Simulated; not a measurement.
# Energy of Ta$_{2}$O$_{5}$ along a strain of the cell

System: Ta$_{2}$O$_{5}$ (7 atoms in the cell).
Method: DFT LDA, scalar-relativistic, plane waves, PAW, PAW set soft_1, no spin polarisation.

The 7 runs differ only in the geometry, by a strain of the cell at fixed fractional positions. Against run 4, the strain is εzz = η. The structure derives from a Materials Project entry.

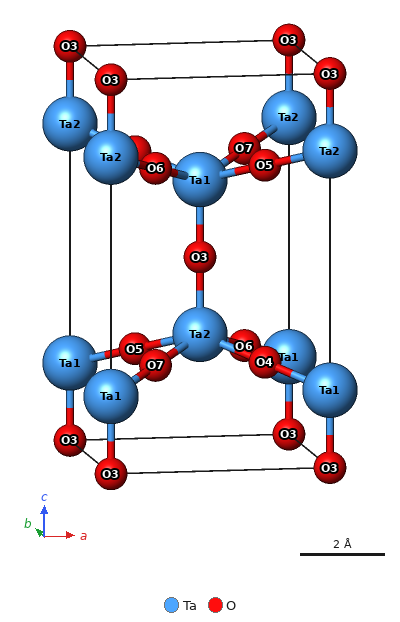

Figure 1. The structure of run 4 (ball-and-stick view of the cell 2 times as large as that of the calculation, set on its symmetry axes, seen slightly off an axis; atoms are numbered from 1 in the order of the input).

**Input of run 4**
```yaml
crystal:
  lattice:
    - [-2.6632, 2.6632, 4.7679369388]
    - [2.6632, -2.6632, 4.7679369388]
    - [2.6632, 2.6632, -4.7679369388]
  atoms:
    - { symbol: Ta, position: [0.1963721092, 0.1963721092, 0.0] }
    - { symbol: Ta, position: [0.8036278908, 0.8036278908, 0.0] }
    - { symbol: O, position: [0.0, 0.0, 0.0] }
    - { symbol: O, position: [0.5, 0.0, 0.0] }
    - { symbol: O, position: [0.0, 0.5, 0.0] }
    - { symbol: O, position: [0.0, 0.0, 0.5] }
    - { symbol: O, position: [0.5, 0.5, 0.5] }
basis:
  ecutwfc: 520.0
kpoints:
  mp_grid: { grid: [8, 8, 8] }
hamiltonian:
  xc: lda
  pseudopotentials: { kind: paw, paw: { folder: soft_1 } }
scf:
  occupations: { method: gaussian, width: 0.05 }
output:
  forces: true
  stress: true
  eigenvalues: true
```

Command:
```bash
dft run input.yaml --threads 2 --pin off --max-ram 4096MiB --backend cpu --events-out ev --progress --plain --runs-dir out
```

Lattice vectors (Å) and fractional positions of run 4:
```
  -2.663200    2.663200    4.767937
   2.663200   -2.663200    4.767937
   2.663200    2.663200   -4.767937
Ta  0.196372  0.196372  0.000000
Ta  0.803628  0.803628  0.000000
O   0.000000  0.000000  0.000000
O   0.500000  0.000000 -0.000000
O   0.000000  0.500000  0.000000
O  -0.000000 -0.000000  0.500000
O   0.500000  0.500000  0.500000
```

Run 3 differs from it as follows:
```diff
-    - [-2.6632, 2.6632, 4.7679369388]
-    - [2.6632, -2.6632, 4.7679369388]
-    - [2.6632, 2.6632, -4.7679369388]
+    - [-2.6632, 2.6632, 4.68845]
+    - [2.6632, -2.6632, 4.68845]
+    - [2.6632, 2.6632, -4.68845]
```

**Results, with one run withheld**

| run | strain parameter η (%) | free energy per atom, from the lowest run given (meV) | pressure (GPa) | gap on the mesh (eV) |
| --- | --- | --- | --- | --- |
| 1 | −4.9998 | 33.87 | −0.83 | 1.55 |
| 2 | −3.3335 | 10.80 | −3.49 | 1.54 |
| 3 | −1.6671 | ? | ? | ? |
| 4 | 0.0000 | 0.00 | −7.90 | 1.51 |
| 5 | 1.6666 | 9.17 | −9.71 | 1.50 |
| 6 | 3.3330 | 26.28 | −11.29 | 1.48 |
| 7 | 5.0003 | 50.22 | −12.68 | 1.46 |

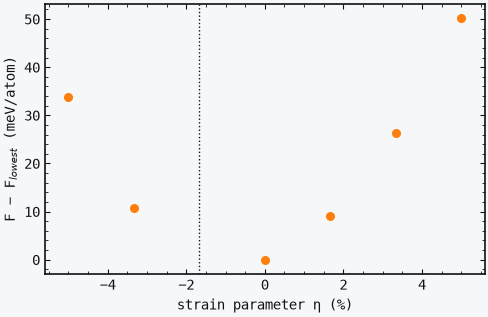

Figure 2. Free energy per atom of the runs given; the dotted line marks run 3.

What should run 3 give?

A cubic polynomial in the coordinate, fitted to the 6 runs given, misses them by at most 0.09 meV per atom. With x = η − 0.2778, it reads F = 0.84586 + 3.8005 x + 1.6422 x² − 0.049705 x³ (meV per atom). At run 3 it gives 0.03 meV per atom, and the run itself gives 0.06. The fit has its minimum at η = −0.8242 %. The gap on the mesh goes, without turning, from 1.55 eV in run 1 to 1.46 eV in run 7; run 3 has 1.53 eV. These are gaps of this functional on this mesh, which can miss the band edges; they aren't the measured gap.

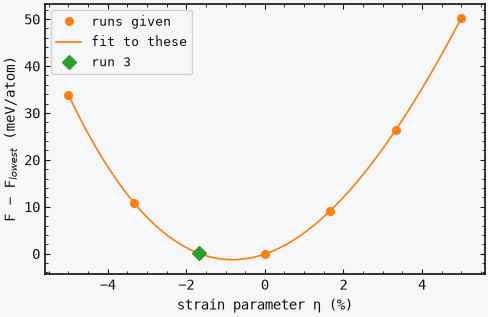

Figure 3. The fit and the withheld run.

**Output, shortened to warnings, some set-up lines, iterations and results (run 3)**
```
Warning: [file] the record states the generating functional pbe (its physics header spells it `PBE`), which answers neither for hamiltonian.xc's functional nor for the lda family's — results may be inconsistent (PPs are generated against a specific XC)
Warning: [file] the record states the generating functional pbe (its physics header spells it `PBE`), which answers neither for hamiltonian.xc's functional nor for the lda family's — results may be inconsistent (PPs are generated against a specific XC)
Basis set: ecut = 520 eV, 3549 PW (Γ)
Symmetry: 16 space group operations
k-points: 59 of 512
Initial density: superposition of atomic densities (chi_scale 0.1, normalization cell, long waves kept (reshape's long-wave potential 0.00 eV rms))
[...]
SCF iter   1: F=—  HF=-22150.307213 eV  |F-HF|=—  |Δ(HF+E_count)|=         —  Δρ=5.62e-2  dr2=4.39e0  ethr=3.10e-3  ⟨swp⟩=5.4  Hψ=7948  notcnv=0
SCF iter   2: F=—  HF=-22149.404771 eV  |F-HF|=—  |Δ(HF+E_count)|=   9.02e-1  Δρ=3.16e-2  dr2=1.08e0  ethr=3.10e-3  ⟨swp⟩=2.1  Hψ=3952  notcnv=0  defer=131
SCF iter   3: F=—  HF=-22149.155123 eV  |F-HF|=—  |Δ(HF+E_count)|=   2.50e-1  Δρ=1.43e-2  dr2=4.17e-1  ethr=1.93e-3  ⟨swp⟩=2.0  Hψ=3049  notcnv=0  defer=72
SCF iter   4: F=—  HF=-22149.032255 eV  |F-HF|=—  |Δ(HF+E_count)|=   1.23e-1  Δρ=3.38e-3  dr2=2.54e-2  ethr=7.45e-4  ⟨swp⟩=2.8  Hψ=3810  notcnv=0  defer=97
SCF iter   5: F=—  HF=-22149.037218 eV  |F-HF|=—  |Δ(HF+E_count)|=   4.96e-3  Δρ=3.21e-3  dr2=1.30e-2  ethr=4.53e-5  ⟨swp⟩=2.0  Hψ=3349  notcnv=0  defer=38
SCF iter   6: F=—  HF=-22149.036243 eV  |F-HF|=—  |Δ(HF+E_count)|=   9.75e-4  Δρ=9.65e-4  dr2=1.53e-3  ethr=2.32e-5  ⟨swp⟩=2.0  Hψ=3193  notcnv=0  defer=38
SCF iter   7: F=—  HF=-22149.037276 eV  |F-HF|=—  |Δ(HF+E_count)|=   1.03e-3  Δρ=1.71e-4  dr2=5.97e-5  ethr=2.73e-6  ⟨swp⟩=2.0  Hψ=3250  notcnv=0  defer=38
SCF iter   8: F=—  HF=-22149.037525 eV  |F-HF|=—  |Δ(HF+E_count)|=   2.50e-4  Δρ=3.08e-5  dr2=2.15e-6  ethr=1.07e-7  ⟨swp⟩=2.0  Hψ=2596  notcnv=0
SCF iter   9: F=—  HF=-22149.037531 eV  |F-HF|=—  |Δ(HF+E_count)|=   5.22e-6  Δρ=6.75e-6  dr2=1.24e-7  ethr=3.83e-9  ⟨swp⟩=2.0  Hψ=2698  notcnv=0
SCF iter  10: F=-22149.037531 eV  HF=-22149.037531 eV  |F-HF|=2.17e-8  |Δ(HF+E_count)|=   2.74e-7  Δρ=1.96e-6  dr2=8.27e-9  ethr=1.79e-10  ⟨swp⟩=6.6  Hψ=7662  notcnv=0
SCF 1 converged in 10 iterations: F = -22149.037531 eV  dr2 = 8.27e-9
SCF converged after 10 iterations
Free energy (F): -22149.037531 eV
Harris-Foulkes:  -22149.037531 eV  (|F-HF|=2.17e-8)
Internal energy: -22149.037531 eV  (E = F + TS)
E sigma→0 (E₀):  -22149.037531 eV
Fermi energy:    4.650783 eV
--- Per-component energies (eV) ---
  E_band       = -758.228175
  E_kinetic    = 1604.319292
  E_local      = -5668.915647  (includes V_loc(G=0)·N_el)
  E_nonlocal   = 265.295276
  E_hartree    = 2193.835071
  E_xc         = -979.438111
  E_vxc        = -908.267967  (∫ρ·V_xc dr)
  E_paw        = -16875.433390  (= ΣΔE_a)
  E_vpaw       = -438.331233  (= ΣTr[D̂ρ^β])
  E_aug_tail   = 0.001230  (compensation charges beyond the density's cutoff)
  E_ewald      = -2689.703855
  E_core_change = 1.002601  (= ΣΔE_core)
  E_smearing   = -0.000000  (= −TS)
  E_closure    = 0.000000  (closes the sum)
  Σ components = -22149.037531   (vs F -22149.037531, Δ=0.00e0)
--- Forces (eV/Å), atoms counted from 1 ---
  atom   1  Ta    -0.00000000    -0.00000000     2.10960929
  atom   2  Ta     0.00000000    -0.00000000    -2.10960929
  atom   3  O     -0.00000000    -0.00000000     0.00000000
  atom   4  O     -0.00000000     0.00000000    -0.00000000
  atom   5  O     -0.00000000     0.00000000    -0.00000000
  atom   6  O     -0.00000000    -0.00000000     0.00000000
  atom   7  O     -0.00000000    -0.00000000    -0.00000000
  max |Σ_I F_I| component: 3.47e-18 eV/Å
--- Stress (GPa, compression-positive) ---
      -10.035846       0.000000       0.000000
        0.000000     -10.035846       0.000000
        0.000000       0.000000       2.558680
  P = ⅓ Tr σ = -5.8377 GPa (-58.377 kbar)
```

Warnings of the run: the PAW datasets were made with another functional. Spin–orbit coupling is left out, which matters for Ta.

Run times: 7 timed runs behind this (LDA single point; inputs of 7 atoms) took 19 to 21 s of wall time each (median 20 s), on 2 threads of Arm Neoverse N1. The hosts were shared, and the program was a development build.
